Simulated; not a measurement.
**AsH2+ (singlet): one geometry, many settings at distance As1–H3 = 4.041 Å**

Aim: run AsH2+ (singlet) at one geometry under a spread of methods and options, and see what each costs and gives.

Program: an electronic-structure code, Gaussian basis. Level of theory: the settings change from run to run. These are calculated values, not measurements.

22 further runs of the same task are left out: 15 that didn't finish, 7 set aside as unsound or not needed. Runs told in other sessions of the task aren't counted.

## Step 1: The system

The geometry derives from a PBE0/def2-TZVP stationary point (not a proven minimum). One bond is set to the value named and the two fragments are kept rigid. No spin-orbit coupling is included. The filled d shell of As may be among the frozen orbitals whatever the setting's name suggests.

3 atoms, charge 1, spin multiplicity 1.

Atoms are counted from 1 here; the program's logs count them from 0.

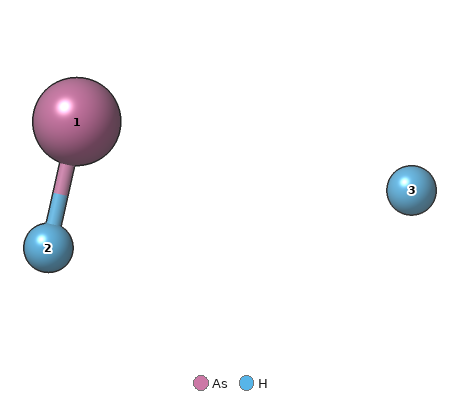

The structure; arsenic pink, hydrogen blue; atoms are numbered from 1 in the order of the file.

## Step 2: MRCISD+Q(8,5)/STO-3G

in.yaml

```yaml
crystal:
  periodic: [false, false, false]
  atoms:
    - {symbol: As, position_ang: [0.000000, -0.051171, -0.023456]}
    - {symbol: H, position_ang: [0.000000, 1.021528, -1.114355]}
    - {symbol: H, position_ang: [0.000000, 2.782103, 2.857904]}
basis:
  gaussian: {orbitals: STO-3G}
total_charge: 1
correlation: {method: fic_mrcisd_q, electrons: valence, active_space: {window: {electrons: 8, orbitals: 5}}}
accuracy: high
```

Started as:

```
dft run in.yaml --threads 1 --pin off --events-out ev --progress --plain --max-ram 2393MiB
```

The program printed:

```text
Functional definition: HF
  name "HF"
  cite "Fock, Z. Phys. 61, 126 (1930) doi:10.1007/BF01340294"
  parent pbe
  exchange = exact_x
  correlation = 0
223 factors; integrals over basis functions are off by at most 1.1e-8 eV
mean field evaluation 1: about -60130.2783 eV, gradient 5.5e0 eV
mean field evaluation 2: about -60130.2906 eV, gradient 5.5e0 eV
mean field evaluation 4: about -60131.9028 eV, gradient 6.8e0 eV
mean field evaluation 8: about -60132.5677 eV, gradient 4.9e0 eV
mean field evaluation 16: about -60132.8435 eV, gradient 8.8e-9 eV
mean field evaluation 32: about -60130.5754 eV, gradient 2.9e-2 eV
mean field -60132.84354612 eV, -2209.8412408144 hartree, gradient 9.3e-9 eV, S^2 0.000000; 3 other end points of the search recorded, 0 dependent functions left out; unrestricted orbitals would lower it
reference -60132.84354612 eV, -2209.8412408144 hartree; 17, 17 occupied and 3, 3 virtual orbitals, 223 factors
state -60138.16101761 eV, -2210.0366542875 hartree
contracted CI cycle   1: correlation 0.00000000 eV, 0.0000000000 hartree, residual 5.07e0 eV
contracted CI cycle   2: correlation -0.89880591 eV, -0.0330305080 hartree, residual 1.19e0 eV
contracted CI cycle   3: correlation -0.94046107 eV, -0.0345613067 hartree, residual 4.28e-1 eV
contracted CI cycle   4: correlation -0.94525133 eV, -0.0347373458 hartree, residual 1.82e-1 eV
contracted CI cycle   5: correlation -0.94622273 eV, -0.0347730439 hartree, residual 7.33e-2 eV
contracted CI cycle   6: correlation -0.94638865 eV, -0.0347791414 hartree, residual 2.59e-2 eV
contracted CI cycle   7: correlation -0.94640483 eV, -0.0347797359 hartree, residual 8.31e-3 eV
contracted CI cycle   8: correlation -0.94640648 eV, -0.0347797968 hartree, residual 1.84e-3 eV
contracted CI cycle   9: correlation -0.94640656 eV, -0.0347797994 hartree, residual 9.01e-4 eV
contracted CI cycle  10: correlation -0.94640656 eV, -0.0347797997 hartree, residual 2.79e-4 eV
contracted CI cycle  11: correlation -0.94640657 eV, -0.0347797998 hartree, residual 6.36e-5 eV
contracted CI cycle  12: correlation -0.94640657 eV, -0.0347797998 hartree, residual 3.17e-5 eV
contracted CI cycle  13: correlation -0.94640657 eV, -0.0347797998 hartree, residual 2.43e-5 eV
state -60138.16101761 eV, -2210.0366542875 hartree; corrected -60139.14530505 eV, -2210.0728261838 hartree
WARN: 3 active orbitals are nearly empty or full. The corrections depend on them more than the energy does, and are more stable in an active space without them
Total energy: -60139.14530505 eV, -2210.0728261838 hartree
```

Run time: 0.6 s. Hardware: 1 thread of Arm Neoverse V1, shared host.

From the report: 25 determinants; active occupations 2.00, 2.00, 2.00, 1.04, 0.96. The report marks this result as in doubt.

## Step 3: CISD/STO-3G

in.yaml

```yaml
crystal:
  periodic: [false, false, false]
  atoms:
    - {symbol: As, position_ang: [0.000000, -0.051171, -0.023456]}
    - {symbol: H, position_ang: [0.000000, 1.021528, -1.114355]}
    - {symbol: H, position_ang: [0.000000, 2.782103, 2.857904]}
basis:
  gaussian: {orbitals: STO-3G, point_charges: [{charge: 1.00, position_ang: [3.533, 0.236, -0.742]}]}
total_charge: 1
correlation: {active_space: {ras: {orbitals: [3, 0, 3], electrons: 6, max_holes: 2, max_particles: 2}, fixed_orbitals: true}}
scf: {lower_state_search: light}
output: {forces: true}
```

The command is unchanged.

The program printed:

```text
Functional definition: HF
  name "HF"
  cite "Fock, Z. Phys. 61, 126 (1930) doi:10.1007/BF01340294"
  parent pbe
  exchange = exact_x
  correlation = 0
193 factors; integrals over basis functions are off by at most 7.1e-6 eV
mean field evaluation 1: about -60127.4827 eV, gradient 5.2e0 eV
mean field evaluation 2: about -60127.4837 eV, gradient 5.2e0 eV
mean field evaluation 4: about -60127.5412 eV, gradient 3.7e0 eV
mean field evaluation 8: about -60127.6319 eV, gradient 3.3e0 eV
mean field evaluation 16: about -60129.3596 eV, gradient 1.5e-6 eV
mean field -60129.35956613 eV, -2209.7132069117 hartree, gradient 1.5e-6 eV, S^2 0.000000; 3 other end points of the search recorded, 0 dependent functions left out
reference -60129.35956613 eV, -2209.7132069117 hartree; 17, 17 occupied and 3, 3 virtual orbitals, 193 factors
state -60134.55700340 eV, -2209.9042092084 hartree
the calculation of the forces begins
mean field evaluation 32: about -60129.3596 eV, gradient 1.5e-6 eV
Total energy: -60134.55700340 eV, -2209.9042092084 hartree
Atom 0 at     0.000000    -0.051171    -0.023456 Å, force    -0.702114     0.305025    -0.274063 eV/Å
Atom 1 at     0.000000     1.021528    -1.114355 Å, force    -0.234609    -0.334568     0.366175 eV/Å
Atom 2 at     0.000000     2.782103     2.857904 Å, force    -0.015704     0.035952     0.041959 eV/Å
Dipole moment:    -0.088443     0.042167    -0.311378 e Å
```

Wall time 0.18 s (1 thread of Arm Neoverse V1, shared host).

From the report: 118 determinants.

## Step 4: CISDT/cc-pVDZ

in.yaml

```yaml
crystal:
  periodic: [false, false, false]
  atoms:
    - {symbol: As, position_ang: [0.000000, -0.051171, -0.023456]}
    - {symbol: H, position_ang: [0.000000, 1.021528, -1.114355]}
    - {symbol: H, position_ang: [0.000000, 2.782103, 2.857904]}
basis:
  gaussian: {orbitals: cc-pVDZ}
total_charge: 1
correlation: {active_space: {ras: {orbitals: [3, 0, 20], electrons: 6, max_holes: 3, max_particles: 3}, fixed_orbitals: true}}
output: {forces: true}
```

Same command.

The program printed:

```text
Functional definition: HF
  name "HF"
  cite "Fock, Z. Phys. 61, 126 (1930) doi:10.1007/BF01340294"
  parent pbe
  exchange = exact_x
  correlation = 0
416 factors; integrals over basis functions are off by at most 1.0e-3 eV
mean field evaluation 1: about -60808.4902 eV, gradient 1.1e1 eV
mean field evaluation 2: about -60808.4914 eV, gradient 1.1e1 eV
mean field evaluation 4: about -60810.6375 eV, gradient 3.8e0 eV
mean field evaluation 8: about -60810.7081 eV, gradient 6.4e-2 eV
mean field evaluation 16: about -60807.2246 eV, gradient 1.5e1 eV
mean field evaluation 32: about -60808.1607 eV, gradient 4.3e-4 eV
mean field evaluation 64: about -60807.6715 eV, gradient 1.1e1 eV
mean field -60810.70695858 eV, -2234.7522617504 hartree, gradient 2.4e-6 eV, S^2 0.000000; 8 other end points of the search recorded, 0 dependent functions left out
reference -60810.70695858 eV, -2234.7522617504 hartree; 17, 17 occupied and 20, 20 virtual orbitals, 416 factors
state -60816.25582992 eV, -2234.9561790109 hartree
the calculation of the forces begins
Total energy: -60816.25582992 eV, -2234.9561790109 hartree
Atom 0 at     0.000000    -0.051171    -0.023456 Å, force    -0.000000     0.148399     0.076431 eV/Å
Atom 1 at     0.000000     1.021528    -1.114355 Å, force    -0.000000    -0.036375     0.037800 eV/Å
Atom 2 at     0.000000     2.782103     2.857904 Å, force     0.000000    -0.112023    -0.114231 eV/Å
Dipole moment:    -0.000000     0.166738    -0.050772 e Å
```

Wall time 1.4 s (1 thread of Arm Neoverse V1, shared host).

From the report: 39,741 determinants.

## Step 5: HF/def2-SVPD

in.yaml

```yaml
crystal:
  periodic: [false, false, false]
  atoms:
    - {symbol: As, position_ang: [0.000000, -0.051171, -0.023456]}
    - {symbol: H, position_ang: [0.000000, 1.021528, -1.114355]}
    - {symbol: H, position_ang: [0.000000, 2.782103, 2.857904]}
basis:
  gaussian: {orbitals: def2-SVPD}
total_charge: 1
magnetization: {spin_polarized: true, initial_magnetization: 0}
hamiltonian: {xc: hf}
output: {orbitals: {seedname: orbitals}}
```

Launched as before.

The program printed:

```text
Functional definition: HF
  name "HF"
  cite "Fock, Z. Phys. 61, 126 (1930) doi:10.1007/BF01340294"
  parent pbe
  exchange = exact_x
  correlation = 0
520 factors; integrals over basis functions are off by at most 9.6e-4 eV
mean field evaluation 1: about -60801.7552 eV, gradient 9.3e0 eV
mean field evaluation 2: about -60801.7566 eV, gradient 9.3e0 eV
mean field evaluation 4: about -60803.9349 eV, gradient 2.4e0 eV
mean field evaluation 8: about -60804.0258 eV, gradient 1.8e-1 eV
mean field evaluation 16: about -60804.1549 eV, gradient 8.6e-1 eV
mean field evaluation 32: about -60807.8371 eV, gradient 7.1e-2 eV
mean field evaluation 64: about -60807.8446 eV, gradient 1.4e-1 eV
mean field evaluation 96: about -60807.8411 eV, gradient 8.3e-3 eV
mean field evaluation 128: about -60807.3142 eV, gradient 2.7e0 eV
mean field evaluation 160: about -60807.8370 eV, gradient 3.4e-3 eV
mean field evaluation 192: about -60803.8228 eV, gradient 3.2e0 eV
mean field -60807.84488481 eV, -2234.6470824790 hartree, gradient 2.3e-6 eV, S^2 1.011568; 5 other end points of the search recorded, 0 dependent functions left out
reference -60807.84488481 eV, -2234.6470824790 hartree; 17, 17 occupied and 37, 37 virtual orbitals, 520 factors
Total energy: -60807.84488481 eV, -2234.6470824790 hartree
```

Run time: 2.7 s. Hardware: 1 thread of Arm Neoverse V1, shared host.

From the report: ⟨S²⟩ of the determinant 1.012 (pure singlet: 0.00). The determinant of HF (⟨S²⟩ 1.01) is far from a pure spin state, so its energy mixes those of several spin states; that is harmless only where they are near-degenerate.

## Step 6: NEVPT2(2,4)/cc-pVDZ

in.yaml

```yaml
crystal:
  periodic: [false, false, false]
  atoms:
    - {symbol: As, position_ang: [0.000000, -0.051171, -0.023456]}
    - {symbol: H, position_ang: [0.000000, 1.021528, -1.114355]}
    - {symbol: H, position_ang: [0.000000, 2.782103, 2.857904]}
basis:
  gaussian: {orbitals: cc-pVDZ}
total_charge: 1
correlation: {method: sc_nevpt2, electrons: outside_noble_gas, active_space: {window: {electrons: 2, orbitals: 4}, states: [{multiplicity: 1, weights: [1, 1, 1, 1]}], root: 2}}
```

The command is unchanged.

The program printed:

```text
Functional definition: HF
  name "HF"
  cite "Fock, Z. Phys. 61, 126 (1930) doi:10.1007/BF01340294"
  parent pbe
  exchange = exact_x
  correlation = 0
664 factors; integrals over basis functions are off by at most 1.1e-7 eV
mean field evaluation 1: about -60808.4845 eV, gradient 1.1e1 eV
mean field evaluation 2: about -60808.4909 eV, gradient 1.1e1 eV
mean field evaluation 4: about -60810.6371 eV, gradient 3.8e0 eV
mean field evaluation 8: about -60810.7073 eV, gradient 6.3e-2 eV
mean field evaluation 16: about -60807.2238 eV, gradient 1.5e1 eV
mean field evaluation 32: about -60808.1607 eV, gradient 1.4e-6 eV
mean field evaluation 64: about -60810.5945 eV, gradient 1.2e0 eV
mean field -60810.70698290 eV, -2234.7522626440 hartree, gradient 9.2e-7 eV, S^2 0.000000; 8 other end points of the search recorded, 0 dependent functions left out; unrestricted orbitals would lower it
reference -60810.70698290 eV, -2234.7522626440 hartree; 17, 17 occupied and 20, 20 virtual orbitals, 664 factors
state -60814.40308560 eV, -2234.8880919129 hartree
state -60814.32108812 eV, -2234.8850785612 hartree
state -60808.92220463 eV, -2234.6866732524 hartree
state -60808.79278745 eV, -2234.6819172586 hartree
state -60814.40308560 eV, -2234.8880919129 hartree; corrected -60816.32481330 eV, -2234.9587141032 hartree
state -60814.32108812 eV, -2234.8850785612 hartree; corrected -60816.29698994 eV, -2234.9576916135 hartree
state -60808.92220463 eV, -2234.6866732524 hartree; corrected -60811.27447580 eV, -2234.7731176232 hartree
state -60808.79278745 eV, -2234.6819172586 hartree; corrected -60811.21529785 eV, -2234.7709428739 hartree
Total energy: -60811.27447580 eV, -2234.7731176232 hartree
```

Wall time 1.9 s (1 thread of Arm Neoverse V1, shared host).

From the report: 10 determinants; active occupations (of the averaged states) 0.88, 0.61, 0.50, 0.00.

(Part 1 of 2 ends here.)
